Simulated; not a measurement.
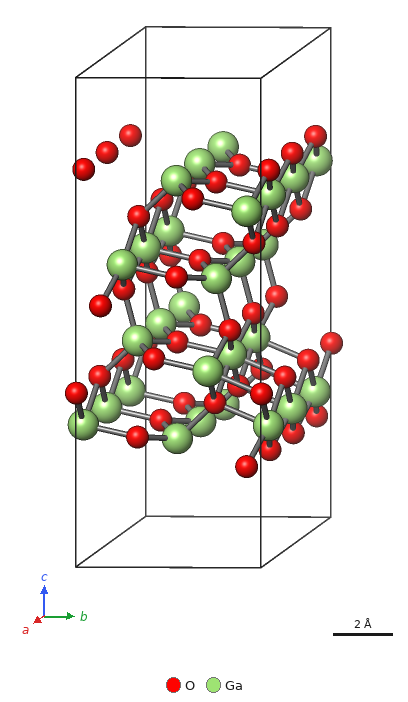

Figure 1. The input geometry (ball-and-stick view of the 3 × 1 repeat of the cell, with the vacuum cut short, seen slightly off an axis).

# Ga2O3: geometry relaxation (part 1 of 3)

- system: Ga2O3 (slab, 20 atoms in the cell)
- method: DFT PBEsol, scalar-relativistic, plane waves, PAW, no spin polarisation

The structure derives from an entry of the Crystallography Open Database.

### The input
```yaml
crystal:
  lattice:
    - [3.0473529562, 0.0, 0.0]
    - [-1.5236764781, 6.13874299, 0.0]
    - [0.0, 0.0, 25.0527521451]
  atoms:
    - { symbol: O, position: [0.9593129608, 0.9186259217, 0.2993683072] }
    - { symbol: Ga, position: [0.2257285429, 0.4514570857, 0.320814439] }
    - { symbol: O, position: [0.6447253005, 0.2894506011, 0.3323605674] }
    - { symbol: Ga, position: [0.4887983175, 0.9775966351, 0.3455391998] }
    - { symbol: O, position: [0.3345786122, 0.6691572244, 0.3732017372] }
    - { symbol: O, position: [0.0022043693, 0.0044087385, 0.4014865688] }
    - { symbol: Ga, position: [0.8479846639, 0.6959693279, 0.4291491063] }
    - { symbol: O, position: [0.6920576809, 0.3841153619, 0.4423277386] }
    - { symbol: Ga, position: [0.1110544386, 0.2221088773, 0.453873867] }
    - { symbol: O, position: [0.3774700206, 0.7549400413, 0.4753199989] }
    - { symbol: O, position: [0.0715739547, 0.1431479093, 0.5246800011] }
    - { symbol: Ga, position: [0.3379895367, 0.6759790734, 0.546126133] }
    - { symbol: O, position: [0.7569862944, 0.5139725887, 0.5576722614] }
    - { symbol: Ga, position: [0.6010593114, 0.2021186227, 0.5708508937] }
    - { symbol: O, position: [0.446839606, 0.8936792121, 0.5985134312] }
    - { symbol: O, position: [0.1144653631, 0.2289307262, 0.6267982628] }
    - { symbol: Ga, position: [0.9602456578, 0.9204913155, 0.6544608002] }
    - { symbol: O, position: [0.8043186748, 0.6086373496, 0.6676394326] }
    - { symbol: Ga, position: [0.2233154325, 0.4466308649, 0.679185561] }
    - { symbol: O, position: [0.4897310145, 0.9794620289, 0.7006316928] }
basis:
  ecutwfc: 420
kpoints:
  mp_grid: { grid: [9, 5, 1] }
hamiltonian:
  xc: pbesol
scf:
  occupations: { method: gaussian, width: 0.05 }
output:
  forces: true
  eigenvalues: true
  write_density: true
  write_potential: true
  elf: true
  volumetric_format: npy
relax:
  adjacent_minimum: "off"
  f_tol: 0.02
  max_steps: 60
efield:
  axis: 3
  dipole_correction: true
```

Run on 2 threads of Arm Neoverse V2, 24 GiB of memory available, shared host.

Command:
```bash
dft run input.yaml --threads 2 --pin off --max-ram 5120MiB --backend cpu --events-out ev --progress --plain --runs-dir out
```

### What the program printed
```
Warning: crystal.symmetry: narrowed to the stabiliser of the k-point mesh — unitary ops 2 → 1; excluded 1 operation that carries a point of the 9×5×1 mesh (shift [0, 0, 0]) off the mesh (the run samples exactly the mesh kpoints.mp_grid names, as under crystal.symmetry.detect: false, and its converged state has the mesh's symmetry, not the crystal's; ε∞, the Born charges and the force constants of a linear response (`dielectric:` by the response, `phonons.method: dfpt`) are averaged over those of the crystal's operations that the state keeps within a tolerance, where `mesh_tensors`, `unaveraged_element` or `gamma_mean_max_change_ev_ang2` stands beside them; a row that `dielectric.field_direction` solves alone is averaged likewise, with nothing beside; a Γ-centred mesh of equal divisions is mapped onto itself by every operation and keeps the whole group, as does a half-shifted one under kpoints.further_shifts: images)
Engine: dft, aarch64-unknown-linux-gnu
Pseudopotentials: kind: paw
Pseudopotential: O, paw, valence charge 6, recommended cutoff 420 eV (normal), O.paw
Pseudopotential: Ga, paw, valence charge 13, recommended cutoff 420 eV (normal), Ga.paw
Functional definition: PBEsol
  exchange = pbesol_x
  correlation = pbesol_c
Crystal: 20 atoms, lattice volume = 468.660 Å³
Basis set: ecut = 420 eV, 9131 PW (Γ), exchange–correlation on 48×90×360 points (8 copies of the dense FFT grid, shifted against one another)
Bands: 108, of which v1, the nominal top of the filled ones, is band 88 counted from 1 (87 counted from 0)
Symmetry: 1 space group operations
k-points: 23 of 45 (time reversal used)
Non-local potential: O, projectors of the file, l = 0: 2, l = 1: 2, l = 2: 1
Non-local potential: Ga, projectors of the file, l = 0: 2, l = 1: 2, l = 2: 3, l = 3: 1
PAW form: soft (Blöchl's): semilocal exchange-correlation on the pseudo side does not see the compensation charge
PAW frozen core: O, regenerated for the run's functional, and the local potential with it (the file was generated under x = pbe(κ = 0.804, μ = 0.2195149727645171), c = pbe(β = 0.06672455060314922))
PAW frozen core: Ga, regenerated for the run's functional, and the local potential with it (the file was generated under x = pbe(κ = 0.804, μ = 0.2195149727645171), c = pbe(β = 0.06672455060314922))
PAW one-centre angular grid: O, 110 points (default); XC on 64 Gauss nodes
PAW one-centre angular grid: Ga, 590 points (default); XC on 64 Gauss nodes
Initial density: superposition of atomic densities (neutral atoms: chi_scale 0, normalization atom), corrected by the library's trained network
Initial wavefunctions: pseudopotential atomic-orbital guess
Functional: x = pbesol(κ = 0.804, μ = 0.12345679012345678), c = pbesol(β = 0.046)
SCF iter   1: F=—  HF=-36677.578956 eV  |F-HF|=—  |Δ(HF+E_count)|=         —  Δρ=1.19e-2  dr2=5.11e-1  ethr=1.77e-3  p=-0.000 e·Å  D=-1.70e-11 V/Å  ΔV_dip=0.00 eV  dr2_dipole=3.74e-8  V_vac-E_F(+/−)=5.97/5.97 eV  ⟨swp⟩=6.2  Hψ=10032  notcnv=0  defer=248
efield: sawtooth ramp at fractional position 0.9500 (placed from the atoms, in the widest stretch of the axis that holds none; the zero of the levels goes with the place), width 0.1000; the density the first Hamiltonian is built on has a dipole p = -0.000 e·Å; the dipole correction subtracts the counter field D = -1.70e-11 V/Å, which shifts the + side's vacuum level by +0.00 eV against the − side's; the planar-averaged density in the ramp window peaks in size at 3.5e-5 e/Å³
preconditioner: auto → LDOS  [insulator: Δε(μ)=0.151 eV  Ē_g=16.433 eV  σ=0.050 eV  W_gap=0.51  n_scr=98 (ndim 8)  ℏωp=22.8 eV  f_vac=0.518  D(μ)=2.03/eV (n_scr^D=6)  ε∞_Penn≈2.9  β→1.0]
SCF iter   2: F=—  HF=-36677.739288 eV  |F-HF|=—  |Δ(HF+E_count)|=   1.60e-1  Δρ=1.73e-2  dr2=1.11e0  ethr=2.91e-4  p=0.000 e·Å  D=1.54e-5 V/Å  ΔV_dip=-0.00 eV  dr2_dipole=6.12e-9  V_vac-E_F(+/−)=6.30/6.30 eV  ⟨swp⟩=3.0  Hψ=5409  notcnv=0  defer=356
SCF iter   3: F=—  HF=-36677.474024 eV  |F-HF|=—  |Δ(HF+E_count)|=   2.65e-1  Δρ=5.05e-3  dr2=9.35e-2  ethr=2.91e-4  p=0.000 e·Å  D=6.91e-6 V/Å  ΔV_dip=-0.00 eV  dr2_dipole=4.99e-12  V_vac-E_F(+/−)=6.18/6.18 eV  ⟨swp⟩=2.0  Hψ=4254  notcnv=0  defer=356
SCF iter   4: F=—  HF=-36677.451804 eV  |F-HF|=—  |Δ(HF+E_count)|=   2.22e-2  Δρ=6.75e-4  dr2=1.68e-3  ethr=5.31e-5  p=-0.000 e·Å  D=-1.92e-6 V/Å  ΔV_dip=0.00 eV  dr2_dipole=3.85e-9  V_vac-E_F(+/−)=6.12/6.12 eV  ⟨swp⟩=2.0  Hψ=4255  notcnv=0  defer=356
SCF iter   5: F=—  HF=-36677.451138 eV  |F-HF|=—  |Δ(HF+E_count)|=   6.66e-4  Δρ=2.57e-4  dr2=2.13e-4  ethr=9.53e-7  p=-0.000 e·Å  D=-1.32e-6 V/Å  ΔV_dip=0.00 eV  dr2_dipole=3.72e-9  V_vac-E_F(+/−)=6.13/6.13 eV  ⟨swp⟩=3.0  Hψ=5070  notcnv=0  defer=356
SCF iter   6: F=—  HF=-36677.451166 eV  |F-HF|=—  |Δ(HF+E_count)|=   2.82e-5  Δρ=1.14e-4  dr2=4.03e-5  ethr=1.21e-7  p=-0.000 e·Å  D=-3.77e-7 V/Å  ΔV_dip=0.00 eV  dr2_dipole=1.16e-9  V_vac-E_F(+/−)=6.13/6.13 eV  ⟨swp⟩=2.0  Hψ=4149  notcnv=0  defer=356
SCF iter   7: F=-36677.451197 eV  HF=-36677.451192 eV  |F-HF|=5.26e-6  |Δ(HF+E_count)|=   2.57e-5  Δρ=5.11e-5  dr2=9.12e-6  ethr=5.68e-9  p=-0.000 e·Å  D=-4.47e-7 V/Å  ΔV_dip=0.00 eV  dr2_dipole=5.68e-10  V_vac-E_F(+/−)=6.13/6.13 eV  ⟨swp⟩=24.7  Hψ=30290  notcnv=0
SCF 1 converged in 7 iterations: F = -36677.451197 eV  dr2 = 9.12e-6
  greatest PAW one-centre occupation: 0.998 electrons in one spin orbital (limit 2), on the Ga atom at site 6 (counted from 0), in its partial waves of l = 2
relax step   1: F+E_penalty+E_count = -36677.45119682 eV  Δ(F+E_penalty+E_count) = +0.000e0 eV  max|allowed force component| = 1.974e0 eV/Å  Δτ_max = 0.0000 Å  (7 SCF iters, dr2 threshold 1.00e-5 eV, accepted)
Initial density: handed on by an earlier stage of this run
Initial wavefunctions: those handed on with the density
iter 1 solved again at ethr=3.24e-4 eV; its pass at ethr=3.10e-3 eV (dr2=5.70e-1 eV) is discarded
SCF iter   1: F=—  HF=-36678.597222 eV  |F-HF|=—  |Δ(HF+E_count)|=         —  Δρ=1.58e-2  dr2=5.70e-1  ethr=3.24e-4  p=-0.000 e·Å  D=-4.47e-7 V/Å  ΔV_dip=0.00 eV  dr2_dipole=1.53e-10  V_vac-E_F(+/−)=6.13/6.13 eV  ⟨swp⟩=1.1  Hψ=9215  notcnv=0  defer=352
efield: sawtooth ramp at fractional position 0.9500 (handed on by an earlier solve), width 0.1000; the density the first Hamiltonian is built on has a dipole p = -0.000 e·Å; the dipole correction subtracts the counter field D = -4.47e-7 V/Å, which shifts the + side's vacuum level by +0.00 eV against the − side's; the planar-averaged density in the ramp window peaks in size at 6.3e-6 e/Å³
preconditioner: auto → Resta (q_TF=auto, 2.317 Å⁻¹)  ε∞=2.9  [insulator: Δε(μ)=0.325 eV  Ē_g=16.478 eV  σ=0.050 eV  W_gap=1.00  n_scr=98 (ndim 8)  ℏωp=22.8 eV  f_vac=0.518  D(μ)=0.00/eV (n_scr^D=0)  ε∞_Penn≈2.9  vacuum switching on, ρ_ref=2.0e-2 e/Å³]
SCF iter   2: F=—  HF=-36678.451801 eV  |F-HF|=—  |Δ(HF+E_count)|=   1.45e-1  Δρ=7.74e-3  dr2=1.26e-1  ethr=3.24e-4  p=0.000 e·Å  D=8.38e-7 V/Å  ΔV_dip=-0.00 eV  dr2_dipole=1.79e-10  V_vac-E_F(+/−)=6.23/6.23 eV  ⟨swp⟩=2.0  Hψ=3035  notcnv=0  defer=352
SCF iter   3: F=—  HF=-36678.425291 eV  |F-HF|=—  |Δ(HF+E_count)|=   2.65e-2  Δρ=2.97e-3  dr2=4.41e-2  ethr=7.14e-5  p=-0.000 e·Å  D=-4.85e-6 V/Å  ΔV_dip=0.00 eV  dr2_dipole=2.50e-9  V_vac-E_F(+/−)=6.36/6.36 eV  ⟨swp⟩=2.0  Hψ=4034  notcnv=0  defer=352
SCF iter   4: F=—  HF=-36678.419218 eV  |F-HF|=—  |Δ(HF+E_count)|=   6.07e-3  Δρ=1.24e-3  dr2=8.11e-3  ethr=2.51e-5  p=0.000 e·Å  D=6.02e-7 V/Å  ΔV_dip=-0.00 eV  dr2_dipole=1.55e-10  V_vac-E_F(+/−)=6.31/6.31 eV  ⟨swp⟩=2.2  Hψ=4776  notcnv=0  defer=339
SCF iter   5: F=—  HF=-36678.418334 eV  |F-HF|=—  |Δ(HF+E_count)|=   8.84e-4  Δρ=3.44e-4  dr2=4.59e-4  ethr=4.61e-6  p=0.000 e·Å  D=3.89e-7 V/Å  ΔV_dip=-0.00 eV  dr2_dipole=3.92e-12  V_vac-E_F(+/−)=6.33/6.33 eV  ⟨swp⟩=2.0  Hψ=3939  notcnv=0  defer=339
SCF iter   6: F=—  HF=-36678.418292 eV  |F-HF|=—  |Δ(HF+E_count)|=   4.22e-5  Δρ=1.25e-4  dr2=4.01e-5  ethr=5.68e-8  p=0.000 e·Å  D=3.20e-7 V/Å  ΔV_dip=-0.00 eV  dr2_dipole=6.60e-12  V_vac-E_F(+/−)=6.33/6.33 eV  ⟨swp⟩=23.9  Hψ=30554  notcnv=0
SCF iter   7: F=-36678.418309 eV  HF=-36678.418309 eV  |F-HF|=2.48e-7  |Δ(HF+E_count)|=   1.73e-5  Δρ=4.35e-5  dr2=5.21e-6  ethr=2.28e-8  p=-0.000 e·Å  D=-2.65e-7 V/Å  ΔV_dip=0.00 eV  dr2_dipole=1.70e-11  V_vac-E_F(+/−)=6.33/6.33 eV  ⟨swp⟩=15.7  Hψ=26709  notcnv=0
SCF 2 converged in 7 iterations: F = -36678.418309 eV  dr2 = 5.21e-6
[... from here on the iterations of each SCF are left out, up to the last one ...]
relax step   2: F+E_penalty+E_count = -36678.41830902 eV  Δ(F+E_penalty+E_count) = -9.671e-1 eV  max|allowed force component| = 1.472e0 eV/Å  Δτ_max = 0.1945 Å  (7 SCF iters, dr2 threshold 1.00e-4 eV, accepted)
efield: sawtooth ramp at fractional position 0.9500 (handed on by an earlier solve), width 0.1000; the density the first Hamiltonian is built on has a dipole p = -0.000 e·Å; the dipole correction subtracts the counter field D = -2.65e-7 V/Å, which shifts the + side's vacuum level by +0.00 eV against the − side's; the planar-averaged density in the ramp window peaks in size at 8.5e-6 e/Å³
preconditioner: auto → Resta (q_TF=auto, 2.317 Å⁻¹)  ε∞=2.9  [insulator: Δε(μ)=0.854 eV  Ē_g=16.599 eV  σ=0.050 eV  W_gap=1.00  n_scr=98 (ndim 8)  ℏωp=22.8 eV  f_vac=0.519  D(μ)=0.00/eV (n_scr^D=0)  ε∞_Penn≈2.9  vacuum switching on, ρ_ref=2.0e-2 e/Å³]
SCF 3 converged in 7 iterations: F = -36679.120541 eV  dr2 = 8.46e-6
relax step   3: F+E_penalty+E_count = -36679.12054116 eV  Δ(F+E_penalty+E_count) = -7.022e-1 eV  max|allowed force component| = 7.774e-1 eV/Å  Δτ_max = 0.1945 Å  (7 SCF iters, dr2 threshold 1.00e-4 eV, accepted)
efield: sawtooth ramp at fractional position 0.9500 (handed on by an earlier solve), width 0.1000; the density the first Hamiltonian is built on has a dipole p = -0.000 e·Å; the dipole correction subtracts the counter field D = -1.92e-7 V/Å, which shifts the + side's vacuum level by +0.00 eV against the − side's; the planar-averaged density in the ramp window peaks in size at 7.3e-6 e/Å³
preconditioner: auto → Resta (q_TF=auto, 2.317 Å⁻¹)  ε∞=2.9  [insulator: Δε(μ)=1.384 eV  Ē_g=16.666 eV  σ=0.050 eV  W_gap=1.00  n_scr=98 (ndim 8)  ℏωp=22.8 eV  f_vac=0.521  D(μ)=0.00/eV (n_scr^D=0)  ε∞_Penn≈2.9  vacuum switching on, ρ_ref=2.0e-2 e/Å³]
SCF 4 converged in 7 iterations: F = -36679.231578 eV  dr2 = 8.88e-6
relax step   4: F+E_penalty+E_count = -36679.23157824 eV  Δ(F+E_penalty+E_count) = -1.110e-1 eV  max|allowed force component| = 5.939e-1 eV/Å  Δτ_max = 0.2000 Å  (7 SCF iters, dr2 threshold 1.00e-4 eV, accepted)
efield: sawtooth ramp at fractional position 0.9500 (handed on by an earlier solve), width 0.1000; the density the first Hamiltonian is built on has a dipole p = 0.000 e·Å; the dipole correction subtracts the counter field D = 2.72e-7 V/Å, which shifts the + side's vacuum level by -0.00 eV against the − side's; the planar-averaged density in the ramp window peaks in size at 9.4e-6 e/Å³
preconditioner: auto → Resta (q_TF=auto, 2.317 Å⁻¹)  ε∞=2.9  [insulator: Δε(μ)=1.311 eV  Ē_g=16.699 eV  σ=0.050 eV  W_gap=1.00  n_scr=98 (ndim 8)  ℏωp=22.8 eV  f_vac=0.518  D(μ)=0.00/eV (n_scr^D=0)  ε∞_Penn≈2.9  vacuum switching on, ρ_ref=2.0e-2 e/Å³]
SCF 5 converged in 6 iterations: F = -36679.278038 eV  dr2 = 4.31e-6
relax step   5: F+E_penalty+E_count = -36679.27803800 eV  Δ(F+E_penalty+E_count) = -4.646e-2 eV  max|allowed force component| = 1.404e-1 eV/Å  Δτ_max = 0.0436 Å  (6 SCF iters, dr2 threshold 9.84e-5 eV, accepted)
efield: sawtooth ramp at fractional position 0.9500 (handed on by an earlier solve), width 0.1000; the density the first Hamiltonian is built on has a dipole p = 0.000 e·Å; the dipole correction subtracts the counter field D = 1.12e-6 V/Å, which shifts the + side's vacuum level by -0.00 eV against the − side's; the planar-averaged density in the ramp window peaks in size at 1.9e-5 e/Å³
preconditioner: auto → Resta (q_TF=auto, 2.317 Å⁻¹)  ε∞=2.9  [insulator: Δε(μ)=1.465 eV  Ē_g=16.712 eV  σ=0.050 eV  W_gap=1.00  n_scr=98 (ndim 8)  ℏωp=22.8 eV  f_vac=0.521  D(μ)=0.00/eV (n_scr^D=0)  ε∞_Penn≈2.9  vacuum switching on, ρ_ref=2.0e-2 e/Å³]
SCF 6 converged in 10 iterations: F = -36679.297887 eV  dr2 = 2.94e-9
relax step   6: F+E_penalty+E_count = -36679.29788728 eV  Δ(F+E_penalty+E_count) = -1.985e-2 eV  max|allowed force component| = 1.169e-1 eV/Å  Δτ_max = 0.0809 Å  (10 SCF iters, dr2 threshold 1.23e-6 eV, accepted)
efield: sawtooth ramp at fractional position 0.9500 (handed on by an earlier solve), width 0.1000; the density the first Hamiltonian is built on has a dipole p = -0.000 e·Å; the dipole correction subtracts the counter field D = -1.63e-6 V/Å, which shifts the + side's vacuum level by +0.00 eV against the − side's; the planar-averaged density in the ramp window peaks in size at 1.6e-5 e/Å³
preconditioner: auto → Resta (q_TF=auto, 2.317 Å⁻¹)  ε∞=2.8  [insulator: Δε(μ)=1.443 eV  Ē_g=16.745 eV  σ=0.050 eV  W_gap=1.00  n_scr=98 (ndim 8)  ℏωp=22.8 eV  f_vac=0.523  D(μ)=0.00/eV (n_scr^D=0)  ε∞_Penn≈2.8  vacuum switching on, ρ_ref=2.0e-2 e/Å³]
SCF 7 converged in 7 iterations: F = -36679.305966 eV  dr2 = 7.18e-7
relax step   7: F+E_penalty+E_count = -36679.30596574 eV  Δ(F+E_penalty+E_count) = -8.078e-3 eV  max|allowed force component| = 6.794e-2 eV/Å  Δτ_max = 0.0577 Å  (7 SCF iters, dr2 threshold 8.53e-7 eV, accepted)
efield: sawtooth ramp at fractional position 0.9500 (handed on by an earlier solve), width 0.1000; the density the first Hamiltonian is built on has a dipole p = -0.000 e·Å; the dipole correction subtracts the counter field D = -2.95e-8 V/Å, which shifts the + side's vacuum level by +0.00 eV against the − side's; the planar-averaged density in the ramp window peaks in size at 1.6e-5 e/Å³
preconditioner: auto → Resta (q_TF=auto, 2.317 Å⁻¹)  ε∞=2.8  [insulator: Δε(μ)=1.372 eV  Ē_g=16.733 eV  σ=0.050 eV  W_gap=1.00  n_scr=98 (ndim 8)  ℏωp=22.8 eV  f_vac=0.522  D(μ)=0.00/eV (n_scr^D=0)  ε∞_Penn≈2.8  vacuum switching on, ρ_ref=2.0e-2 e/Å³]
SCF 8 converged in 6 iterations: F = -36679.308396 eV  dr2 = 2.13e-7
relax step   8: F+E_penalty+E_count = -36679.30839617 eV  Δ(F+E_penalty+E_count) = -2.430e-3 eV  max|allowed force component| = 3.775e-2 eV/Å  Δτ_max = 0.0179 Å  (6 SCF iters, dr2 threshold 1.56e-6 eV, accepted)
efield: sawtooth ramp at fractional position 0.9500 (handed on by an earlier solve), width 0.1000; the density the first Hamiltonian is built on has a dipole p = 0.000 e·Å; the dipole correction subtracts the counter field D = 1.45e-7 V/Å, which shifts the + side's vacuum level by -0.00 eV against the − side's; the planar-averaged density in the ramp window peaks in size at 1.4e-5 e/Å³
preconditioner: auto → Resta (q_TF=auto, 2.317 Å⁻¹)  ε∞=2.8  [insulator: Δε(μ)=1.402 eV  Ē_g=16.748 eV  σ=0.050 eV  W_gap=1.00  n_scr=98 (ndim 8)  ℏωp=22.8 eV  f_vac=0.523  D(μ)=0.00/eV (n_scr^D=0)  ε∞_Penn≈2.8  vacuum switching on, ρ_ref=2.0e-2 e/Å³]
SCF 9 converged in 7 iterations: F = -36679.308155 eV  dr2 = 1.64e-7
relax step   9: F+E_penalty+E_count = -36679.30815526 eV  Δ(F+E_penalty+E_count) = +2.409e-4 eV  max|allowed force component| = 6.223e-2 eV/Å  Δτ_max = 0.0248 Å  (7 SCF iters, dr2 threshold 4.40e-7 eV, rejected (line search))
```

Time and hardware: the PBEsol relaxation behind this (20 atoms in its input) needed 16 min of wall time on 2 threads of Arm Neoverse V2. The machine was shared with other jobs. The program was a development build.
